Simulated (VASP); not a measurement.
# Tl: molecular dynamics, part 3 of 3

What do the atoms of Tl do when heated? The start is a computed cell from the Materials Project.

VASP 6.6.1; LDA; plane waves and PAW (Tl).

So far. Step 2 (Relax the host): The run ended after 11 ionic steps, 0.195 eV below its first step, once forces and stress met EDIFFG = -0.02. Step 3 (Relax the host again, on a new basis): The start already met the threshold, so nothing moved.

### 4. Molecular dynamics (continued)

Rows from the run:

```csv
time (fs),T (K),potential (meV/atom)
2.0,700,0.0
18.0,667,0.8
34.0,658,3.4
50.0,658,7.5
66.0,583,12.5
82.0,646,15.2
98.0,684,16.9
114.0,720,20.1
128.0,569,20.6
144.0,769,21.5
160.0,827,24.9
176.0,579,28.9
192.0,722,31.0
208.0,650,32.7
224.0,734,33.1
240.0,650,34.4
```

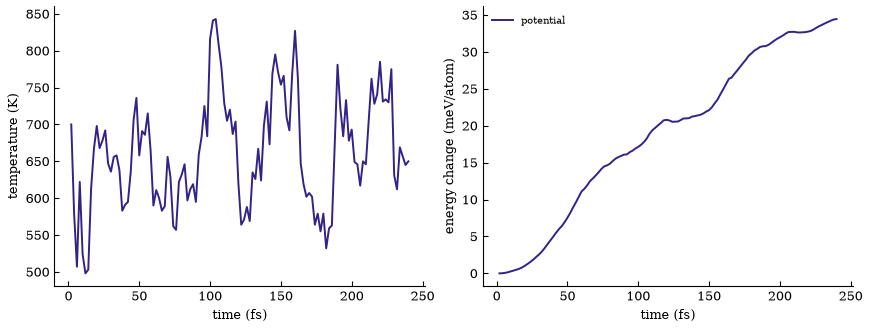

Temperature and energies against time.

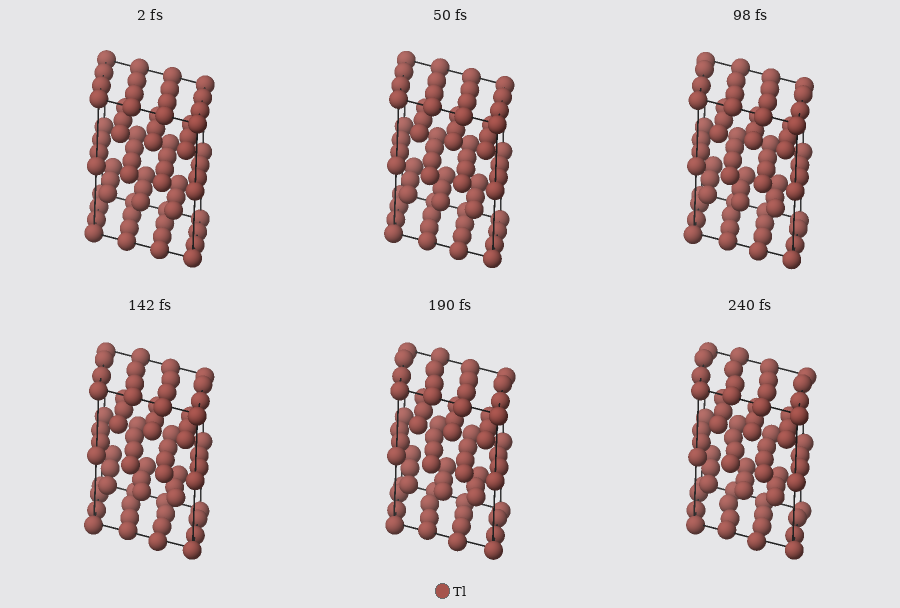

6 frames of the run.

Mean square displacement at the end: Tl 0.047 Å².

Positions (Å) and forces (eV/Å) at 240.0 fs:

```xyz
36
Lattice="9.835 0.000 0.000 -4.917 8.517 0.000 0.000 0.000 11.793" Properties=species:S:1:pos:R:3:forces:R:3 pbc="T T T"
Tl    1.536    0.791    8.787   -0.115    0.206   -0.062
Tl    0.042    3.769    8.748    0.145    0.034    0.303
Tl   -1.795    6.542    8.759    0.185   -0.003    0.307
Tl    4.803    0.963    8.829    0.043   -0.214    0.119
Tl    3.211    3.717    8.695    0.185    0.027    0.366
Tl    1.529    6.569    8.719    0.120    0.347    0.106
Tl    8.055    1.217    8.836    0.269   -1.061    0.199
Tl    6.595    3.701    8.810   -0.453    0.647    0.012
Tl    4.867    6.486    8.745   -0.278    0.033    0.081
Tl   -4.764    8.485    5.832   -0.062    0.085    0.305
Tl   -1.343    2.749    6.013   -0.168    0.012   -0.240
Tl   -3.237    5.617    5.858   -0.231   -0.093    0.043
Tl   -1.490    8.478    6.012   -0.053    0.101   -0.190
Tl    1.844    3.034    5.930   -0.694   -0.591   -0.258
Tl   -0.086    5.652    5.920    0.159    0.192   -0.137
Tl    6.662    0.110    5.831   -0.067   -0.158    0.085
Tl    4.812    2.944    5.851    0.785   -0.148    0.360
Tl    3.185    5.734    5.831    0.164    0.585   -0.046
Tl   -0.020    2.042    2.852    0.096    0.151   -0.092
Tl   -1.688    4.844    3.106    0.040    0.097    0.016
Tl   -3.563    7.765    3.088    1.043   -0.024   -0.150
Tl    3.502    2.024    3.094   -0.507   -0.583   -0.286
Tl    1.738    4.837    2.812   -0.086   -0.348    0.230
Tl    0.074    7.506    2.870   -0.187    0.299    0.058
Tl    6.654    1.976    3.257    0.167   -0.236   -0.271
Tl    4.934    4.691    3.065    0.195    0.217   -0.190
Tl    3.411    7.458    2.860   -0.618    0.344   -0.132
Tl   -4.727    8.494   11.664   -0.642    0.120   -0.028
Tl    8.129    2.878   11.736   -0.362   -0.716    0.054
Tl    6.505    5.708    0.342   -0.033   -0.010   -0.151
Tl    3.256    0.034    0.110    0.332   -0.151    0.061
Tl    1.715    2.843   11.773    0.046   -0.376   -0.082
Tl   -0.067    5.275    0.223   -0.109    0.860   -0.256
Tl    1.493    8.294   11.687    0.107    0.274   -0.005
Tl    4.846    2.913   11.756    0.269   -0.051   -0.031
Tl    3.145    5.686   11.657    0.338    0.140   -0.115
```

This step gave:

- electronic cycles: 495
- electrons: 108
- mean temperature over the second half: 671.6 K
- mean potential energy over the second half: -2.905 eV/atom

The pair distribution g(r), Tl-Tl has structure finer than the step of the table below, so its rows give means over 0.25 Å, whole bins alone (the curve runs from 0.0429 to 5.96 Å). Peaks (Å: height): 3.386: 4.36, 4.843: 1.40, 5.786: 2.93.

Second half of the stage. Table of pair distribution g(r), Tl-Tl by r; means over each step:

```csv
r (Å),"pair distribution g(r), Tl-Tl"
2.50,0
2.75,0.0454
3.00,0.716
3.25,3.86
3.50,3.60
3.75,0.857
4.00,0.0777
4.25,0.0307
4.50,0.343
4.75,1.15
5.00,0.695
5.25,0.127
5.50,1.02
5.75,2.56
```

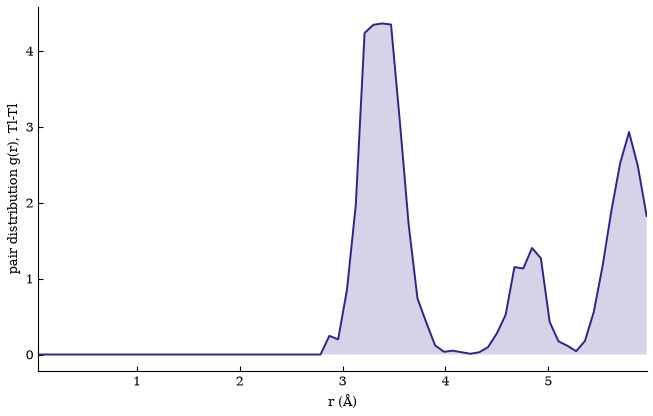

Pair distribution g(r), Tl-Tl against r.

Beyond half the shortest lattice vector, 4.9 Å, g(r) counts periodic images.

From every step, with the plain mean of all displacements taken off; figures from the saved frames alone differ a little. Table of mean square displacement, Tl by time:

```csv
time (fs),"mean square displacement, Tl (Å²)"
10,5.0e-4
20,0.0017
30,0.0037
40,0.0063
50,0.0094
60,0.0129
70,0.0157
80,0.0186
90,0.0211
100,0.0232
110,0.0267
120,0.029
130,0.0297
140,0.0306
150,0.032
160,0.0346
170,0.0368
180,0.0394
190,0.0405
200,0.0419
210,0.0436
220,0.0451
230,0.0464
```

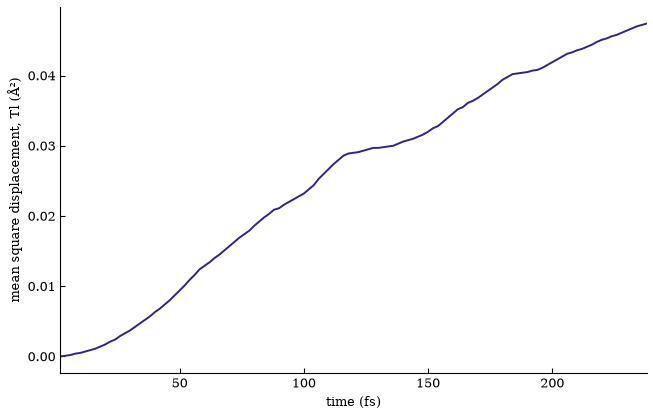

Mean square displacement, Tl against time.

### 5. Outcome

```
stage 1 (andersen, 700 to 700 K) : mean temperature over the second half 672 K
```

In words: Over the second half of the last stage the temperature averages 672 K, against a target of 700 K at its end. The stage lasts 238 fs, and over its second half the mean square displacements average 0.038 Å² for Tl. The run is short and the cell small, so averages carry sampling noise and a crystal can overheat past its melting point. Pair distances beyond half the cell's width count periodic images.

Measured cost of the runs behind these results (VASP, LDA, Tl), all on 4 MPI ranks of AMD EPYC 7R43 (Zen 3), shared host:

| run | atoms | k-mesh | cutoff | runs | wall time |
| --- | --- | --- | --- | --- | --- |
| cell relaxation | 4 | 8×8×2 | 350 eV | 2 | 5 to 42 s each |
| dynamics of 120 steps | 36 | 2×2×2 | 220 eV | 1 | 27 min |

[Lines on the potential files, build, host, timing and source positions are cut from VASP's logs without a mark.]

[Logs are printed without paths, hosts, clocks, repeated set-up lines and the standing remarks that a program may print on its own settings, such as how far it seeks lower states.]

[Hosts, paths, dates, database ids (printed as entryN), source tags and the programs' standing remarks are cut or masked in the printed files.]

[Runs that stopped without an error message from VASP are left out.]
